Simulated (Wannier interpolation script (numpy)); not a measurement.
# Where the Berry curvature of FePt sits

Tetraferroplatinum (FePt), tetragonal, space group P4/mmm (No. 123), with a = 2.724 Å and c = 3.720 Å. The curvature comes from a PBE run with spin–orbit coupling in Quantum ESPRESSO, interpolated by Wannier functions on 5 × 5 × 4 k-points. The map shows the x component of the Berry curvature of the filled states on the plane through Γ at right angles to z, over one repeat of the reciprocal lattice. Here x lies along a and z along c. The majority spins point along +x; turning them round would reverse the colours.

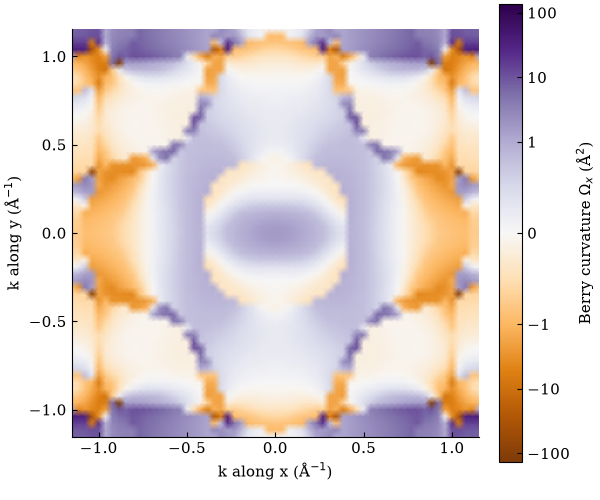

The curvature is very uneven: 4 % of the points hold half of its total size. Sampled on 61 × 61 points, the values run from −135 to 34 Å², and the colour scale is logarithmic away from zero. The points lie 0.038 Å⁻¹ apart; finer structure doesn't show, so thin lines can break up into dashes, and the extremes depend on the spacing. Large values arise where a filled and an empty band nearly touch. Sums over the zone, such as the Hall conductivity, therefore need dense meshes.

Values given without a source come from calculations.

Wall times in the study that this comes from, which may hold more runs than are used here (PBE, spin-orbit, FePt, 2 atoms, cutoff 1047.6 eV), on shared hosts:

| program | run | k-mesh | hardware | wall time |
| --- | --- | --- | --- | --- |
| Quantum ESPRESSO's pw.x | SCF | 8×8×6 | 4 MPI ranks of Arm Neoverse V1 | 2 min |
| Quantum ESPRESSO's pw.x | states at fixed density | 5×5×4 | 4 MPI ranks of Arm Neoverse V1 | 2.4 min |
| Wannier interpolation script | sums over meshes up to 90×90×72 | 5×5×4 | 4 threads of Arm Neoverse V1 | 2.3 min |

Each time is that of one step. Some steps read the files of earlier runs, which need not all be listed here.
